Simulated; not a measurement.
# CH5F2GeN: one molecule under many settings, part 2 of 2

Gaussian basis; the settings change from run to run.

## 7. LC-wPBE/def2-TZVPP

Set apart from the defaults: charge +1, multiplicity 2, restricted open-shell orbitals.

File in.yaml:

```yaml
crystal:
  periodic: [false, false, false]
  atoms:
    - {symbol: C, position_ang: [-0.933293, -0.828587, 0.677507]}
    - {symbol: N, position_ang: [0.426226, -0.340040, 0.515940]}
    - {symbol: Ge, position_ang: [0.878956, 0.788831, -0.798168]}
    - {symbol: F, position_ang: [0.330866, 0.075904, -2.268680]}
    - {symbol: F, position_ang: [-0.020534, 2.269641, -0.764556]}
    - {symbol: H, position_ang: [-1.585938, -0.134354, 1.218169]}
    - {symbol: H, position_ang: [-0.925797, -1.783545, 1.208723]}
    - {symbol: H, position_ang: [-1.372829, -1.008663, -0.304811]}
    - {symbol: H, position_ang: [0.922673, -0.217004, 1.384977]}
    - {symbol: H, position_ang: [2.362671, 1.126717, -0.866202]}
basis:
  gaussian: {orbitals: def2-TZVPP}
total_charge: 1
magnetization: {spin_polarized: false, initial_magnetization: 1}
hamiltonian: {xc: {name: LC-wPBE}}
```

Run with:

```bash
$ dft run in.yaml --threads 4 --pin off --events-out ev --progress --plain --max-ram 10444MiB
```

Output:

```text
Functional definition: LC-wPBE
  name "LC-wPBE"
  cite "Vydrov & Scuseria, J. Chem. Phys. 125, 234109 (2006) doi:10.1063/1.2409292"
  cite "Heyd & Scuseria, J. Chem. Phys. 120, 7274 (2004) doi:10.1063/1.1668634"
  cite "Ernzerhof & Perdew, J. Chem. Phys. 109, 3313 (1998) doi:10.1063/1.476928"
  cite "Perdew, Burke & Ernzerhof, Phys. Rev. Lett. 77, 3865 (1996) doi:10.1103/PhysRevLett.77.3865"
  parent pbe
  parameter omega = 0.4/bohr
  exchange = pbe_x_sr(omega) + exact_x_lr(omega)
  correlation = pbe_c
1300 factors; their error is unknown
378 factors; integrals over basis functions are off by at most 1.8e-5 eV
mean field evaluation 1: about -64533.3731 eV, gradient 8.7e1 eV
mean field evaluation 2: about -64516.2326 eV, gradient 1.3e2 eV
mean field evaluation 4: about -64544.4481 eV, gradient 9.4e0 eV
mean field evaluation 8: about -64544.7129 eV, gradient 2.4e-1 eV
mean field evaluation 16: about -64544.6852 eV, gradient 6.4e-4 eV
mean field -64544.68516777 eV, -2371.9734299565 hartree, gradient 7.9e-6 eV, S^2 0.750000; 0 other end points of the search recorded, 0 dependent functions left out
reference -64544.68516777 eV, -2371.9734299567 hartree; 34, 33 occupied and 208, 209 virtual orbitals, 1300 factors
Total energy: -64544.68516777 eV, -2371.9734299567 hartree
```

It took 3 s on 4 threads of INTEL XEON PLATINUM 8581C at 2.30GHz, shared host; peak memory 0.68 GiB.

## 8. wB97X/def2-TZVP

Set apart from the defaults: atoms shaken by 0.15 Å, a grid of angular degree 11.

File in.yaml:

```yaml
crystal:
  periodic: [false, false, false]
  atoms:
    - {symbol: C, position_ang: [-0.895855, -0.753286, 0.578491]}
    - {symbol: N, position_ang: [0.683513, -0.386905, 0.723497]}
    - {symbol: Ge, position_ang: [1.044100, 0.928610, -1.026330]}
    - {symbol: F, position_ang: [0.338687, 0.140227, -2.191431]}
    - {symbol: F, position_ang: [0.125953, 2.309755, -0.764354]}
    - {symbol: H, position_ang: [-1.712308, -0.504942, 1.349991]}
    - {symbol: H, position_ang: [-0.739801, -1.817989, 1.199662]}
    - {symbol: H, position_ang: [-1.429766, -0.878699, -0.367835]}
    - {symbol: H, position_ang: [0.825184, -0.082946, 1.274896]}
    - {symbol: H, position_ang: [2.331642, 1.093895, -0.946313]}
basis:
  gaussian: {orbitals: def2-TZVP, final_grid: {core_spheres: 5, valence_spheres: 4, degree: 11}}
hamiltonian: {xc: {name: wB97X}}
output: {forces: true}
```

Launched as before.

Output:

```text
Functional definition: wB97X
  name "wB97X"
  cite "Chai & Head-Gordon, J. Chem. Phys. 128, 084106 (2008) doi:10.1063/1.2834918"
  cite "Becke, J. Chem. Phys. 107, 8554 (1997) doi:10.1063/1.475007"
  parameter omega = 0.3/bohr
  parameter cx = 0.157706
  parameter cx1 = 0.726479
  parameter cx2 = 1.04760
  parameter cx3 = -5.70635
  parameter cx4 = 13.2794
  parameter css1 = -4.33879
  parameter css2 = 18.2308
  parameter css3 = -31.7430
  parameter css4 = 17.2901
  parameter cos1 = 2.37031
  parameter cos2 = -11.3995
  parameter cos3 = 6.58405
  parameter cos4 = -3.78132
  # The coefficients of nought are those of the uniform gas.
  exchange = spin_sum(e_x_unif_sr(omega)*poly(b97_u_x, 1 - cx, cx1, cx2, cx3, cx4)) + cx*exact_x_sr(omega)
      + exact_x_lr(omega)
  correlation = spin_sum(e_c_pw_same_spin*poly(b97_u_same, 1, css1, css2, css3, css4))
      + integral(e_c_pw_opposite_spin*poly(b97_u_opposite, 1, cos1, cos2, cos3, cos4))
1256 factors; their error is unknown
290 factors; integrals over basis functions are off by at most 8.6e-6 eV
mean field evaluation 1: about -64543.1187 eV, gradient 7.9e1 eV
mean field evaluation 2: about -64537.8652 eV, gradient 9.5e1 eV
mean field evaluation 4: about -64554.0987 eV, gradient 5.3e0 eV
mean field evaluation 8: about -64554.3170 eV, gradient 1.2e0 eV
mean field evaluation 16: about -64554.3184 eV, gradient 2.9e-4 eV
mean field -64554.31839337 eV, -2372.3274444679 hartree, gradient 3.6e-5 eV, S^2 0.000000; 0 other end points of the search recorded, 0 dependent functions left out
the calculation of the forces begins
reference -64554.31837103 eV, -2372.3274436467 hartree; 34, 34 occupied and 168, 168 virtual orbitals, 1256 factors
Total energy: -64554.31837103 eV, -2372.3274436467 hartree
Atom 0 at    -0.895855    -0.753286     0.578491 Å, force     1.846087    -3.897839     5.332359 eV/Å
Atom 1 at     0.683513    -0.386905     0.723497 Å, force   -16.482635   -26.945754   -58.254326 eV/Å
Atom 2 at     1.044100     0.928610    -1.026330 Å, force    -3.570182    -1.557904     8.645470 eV/Å
Atom 3 at     0.338687     0.140227    -2.191431 Å, force    -2.644671    -2.937755    -4.984148 eV/Å
Atom 4 at     0.125953     2.309755    -0.764354 Å, force    -0.634277     1.305305    -0.157682 eV/Å
Atom 5 at    -1.712308    -0.504942     1.349991 Å, force     1.588958     1.524777    -1.084289 eV/Å
Atom 6 at    -0.739801    -1.817989     1.199662 Å, force    -0.831319     1.735794    -2.625506 eV/Å
Atom 7 at    -1.429766    -0.878699    -0.367835 Å, force     1.060416     0.023698    -0.188563 eV/Å
Atom 8 at     0.825184    -0.082946     1.274896 Å, force    13.057255    29.622246    53.683481 eV/Å
Atom 9 at     2.331642     1.093895    -0.946313 Å, force     6.610366     1.127433    -0.366795 eV/Å
Dipole moment:     0.290252     0.200014    -0.125068 e Å
```

It took 2 s on 4 threads of INTEL XEON PLATINUM 8581C at 2.30GHz, shared host; peak memory 0.64 GiB.

Largest force 66.267 eV/Å, dipole 1.80 D.

## 9. SPW92/6-31G

Set apart from the defaults: atoms shaken by 0.03 Å.

File in.yaml:

```yaml
crystal:
  periodic: [false, false, false]
  atoms:
    - {symbol: C, position_ang: [-0.936320, -0.835924, 0.721466]}
    - {symbol: N, position_ang: [0.470045, -0.338596, 0.539207]}
    - {symbol: Ge, position_ang: [0.889187, 0.837939, -0.807694]}
    - {symbol: F, position_ang: [0.276288, 0.060006, -2.260132]}
    - {symbol: F, position_ang: [-0.000868, 2.328346, -0.724775]}
    - {symbol: H, position_ang: [-1.584238, -0.137285, 1.177167]}
    - {symbol: H, position_ang: [-0.847189, -1.775446, 1.219392]}
    - {symbol: H, position_ang: [-1.410988, -0.955323, -0.295636]}
    - {symbol: H, position_ang: [0.906823, -0.228675, 1.403294]}
    - {symbol: H, position_ang: [2.335480, 1.145441, -0.831729]}
basis:
  gaussian: {orbitals: 6-31G}
hamiltonian: {xc: {name: SPW92}}
output: {forces: true}
```

The command is unchanged.

Output:

```text
Functional definition: SPW92
  name "SPW92"
  cite "Dirac, Proc. Camb. Phil. Soc. 26, 376 (1930) doi:10.1017/S0305004100016108"
  cite "Slater, Phys. Rev. 81, 385 (1951) doi:10.1103/PhysRev.81.385"
  cite "Perdew & Wang, Phys. Rev. B 45, 13244 (1992) doi:10.1103/PhysRevB.45.13244"
  exchange = slater_x
  correlation = pw_c
831 factors; integrals over basis functions are off by at most 4.2e-4 eV
mean field evaluation 1: about -64396.4995 eV, gradient 7.5e1 eV
mean field evaluation 2: about -64351.1312 eV, gradient 1.5e2 eV
mean field evaluation 4: about -64407.0847 eV, gradient 1.6e1 eV
mean field evaluation 8: about -64407.5086 eV, gradient 4.6e-1 eV
mean field evaluation 16: about -64407.4948 eV, gradient 8.7e-5 eV
mean field -64407.49484604 eV, -2366.9317786240 hartree, gradient 2.3e-5 eV, S^2 0.000000; 0 other end points of the search recorded, 0 dependent functions left out
the calculation of the forces begins
reference -64407.49488459 eV, -2366.9317800407 hartree; 34, 34 occupied and 41, 41 virtual orbitals, 831 factors
Total energy: -64407.49488459 eV, -2366.9317800407 hartree
Atom 0 at    -0.936320    -0.835924     0.721466 Å, force     1.715603     0.375503    -2.814117 eV/Å
Atom 1 at     0.470045    -0.338596     0.539207 Å, force    -2.273379     0.633158    -2.678994 eV/Å
Atom 2 at     0.889187     0.837939    -0.807694 Å, force    -1.023807    -1.818371     0.932300 eV/Å
Atom 3 at     0.276288     0.060006    -2.260132 Å, force     0.079599     0.246852     0.259302 eV/Å
Atom 4 at    -0.000868     2.328346    -0.724775 Å, force    -0.332728     0.464412    -0.096446 eV/Å
Atom 5 at    -1.584238    -0.137285     1.177167 Å, force    -0.908775     1.105418     1.392624 eV/Å
Atom 6 at    -0.847189    -1.775446     1.219392 Å, force    -0.411164    -1.090928     0.593308 eV/Å
Atom 7 at    -1.410988    -0.955323    -0.295636 Å, force     0.585151    -0.389103     0.467905 eV/Å
Atom 8 at     0.906823    -0.228675     1.403294 Å, force     1.546305     0.281231     2.080886 eV/Å
Atom 9 at     2.335480     1.145441    -0.831729 Å, force     1.023194     0.191830    -0.136769 eV/Å
Dipole moment:     0.258841    -0.167781     0.610050 e Å
```

Run time: 0.6 s. Hardware: 4 threads of INTEL XEON PLATINUM 8581C at 2.30GHz, shared host.

Largest force 3.570 eV/Å, dipole 3.28 D.

## 10. PBE0/def2-SVP

This run has D4 dispersion.

File in.yaml:

```yaml
crystal:
  periodic: [false, false, false]
  atoms:
    - {symbol: C, position_ang: [-0.933293, -0.828587, 0.677507]}
    - {symbol: N, position_ang: [0.426226, -0.340040, 0.515940]}
    - {symbol: Ge, position_ang: [0.878956, 0.788831, -0.798168]}
    - {symbol: F, position_ang: [0.330866, 0.075904, -2.268680]}
    - {symbol: F, position_ang: [-0.020534, 2.269641, -0.764556]}
    - {symbol: H, position_ang: [-1.585938, -0.134354, 1.218169]}
    - {symbol: H, position_ang: [-0.925797, -1.783545, 1.208723]}
    - {symbol: H, position_ang: [-1.372829, -1.008663, -0.304811]}
    - {symbol: H, position_ang: [0.922673, -0.217004, 1.384977]}
    - {symbol: H, position_ang: [2.362671, 1.126717, -0.866202]}
basis:
  gaussian: {orbitals: def2-SVP}
hamiltonian: {xc: {name: PBE0}, dispersion: d4}
```

Launched as before.

Output:

```text
Functional definition: PBE0
  name "PBE0"
  cite "Adamo & Barone, J. Chem. Phys. 110, 6158 (1999) doi:10.1063/1.478522"
  cite "Perdew, Burke & Ernzerhof, Phys. Rev. Lett. 77, 3865 (1996) doi:10.1103/PhysRevLett.77.3865"
  parent pbe
  parameter a = 0.25
  parameter kappa = 0.804
  parameter beta = 0.06672455060314922
  exchange = (1 - a)*pbe_x(kappa = kappa, mu = beta*pi^2/3) + a*exact_x
  correlation = pbe_c(beta = beta)
1114 factors; integrals over basis functions are off by at most 1.4e-3 eV
mean field evaluation 1: about -64526.4882 eV, gradient 6.3e1 eV
mean field evaluation 2: about -64517.8246 eV, gradient 9.3e1 eV
mean field evaluation 4: about -64533.8927 eV, gradient 3.2e0 eV
mean field evaluation 8: about -64534.0363 eV, gradient 3.1e-1 eV
mean field evaluation 16: about -64534.0365 eV, gradient 7.7e-5 eV
mean field -64534.03646712 eV, -2371.5820974255 hartree, gradient 7.7e-5 eV, S^2 0.000000; 0 other end points of the search recorded, 0 dependent functions left out
reference -64534.03649332 eV, -2371.5820983885 hartree; 34, 34 occupied and 79, 79 virtual orbitals, 1114 factors
Total energy: -64534.19203485 eV, -2371.5878144342 hartree
```

Wall time 0.8 s (4 threads of INTEL XEON PLATINUM 8581C at 2.30GHz, shared host).

## 11. The runs in one table

| level | charge | multiplicity | geometry | functions | energy (eV) | time |
| --- | --- | --- | --- | --- | --- | --- |
| r2SCAN50/def2-TZVPP | 1 | 2 | relaxed | 242 | -64549.812 | 18 s |
| HSE06/def2-TZVP | 0 | 1 | shaken | 202 | -64532.032 | 1.5 s |
| SVWN5/STO-3G | 0 | 1 | shaken | 43 | -63647.698 | 0.2 s |
| wPBEh/aug-cc-pVDZ | 0 | 1 | relaxed | 173 | -64548.163 | 2.9 s |
| BHLYP/cc-pVTZ | 0 | 1 | shaken | 233 | -64558.333 | 1.6 s |
| LC-wPBE/def2-TZVPP | 1 | 2 | relaxed | 242 | -64544.685 | 3 s |
| wB97X/def2-TZVP | 0 | 1 | shaken | 202 | -64554.318 | 2 s |
| SPW92/6-31G | 0 | 1 | shaken | 75 | -64407.495 | 0.6 s |
| PBE0/def2-SVP | 0 | 1 | relaxed | 113 | -64534.192 | 0.8 s |

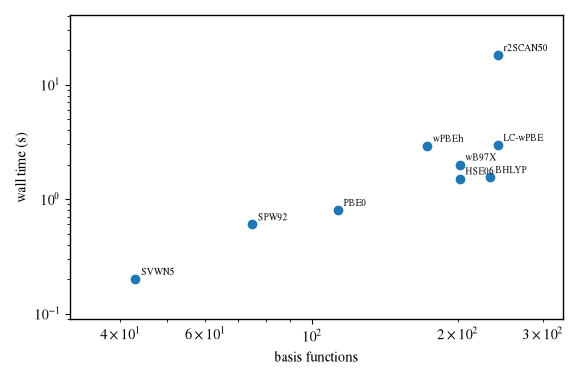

Wall time against the number of basis functions (shared host).

## 12. Results

This closing draws on all 2 parts.

| quantity | value |
| --- | --- |
| runs | 9 |
| quickest | SVWN5/STO-3G, 0.2 s |
| slowest | r2SCAN50/def2-TZVPP, 18 s |
| spread of total energies, same state and geometry | 14.0 eV |

In words: r2SCAN50/def2-TZVPP took 90 times as long as SVWN5/STO-3G. The jobs differ in tasks and options as well as level. The totals spread over 14 eV; they can't be compared across methods or bases. At the PBE0-D4/def2-TZVP geometry and in the same state, runs without warnings or point charges leave forces up to 0.67 eV/Å (wPBEh/aug-cc-pVDZ), against 66.3 eV/Å where the atoms were moved.

Hardware for the timed runs behind this: 4 threads of Intel Xeon Platinum 8581C. The machines were shared, and the program was a development build.
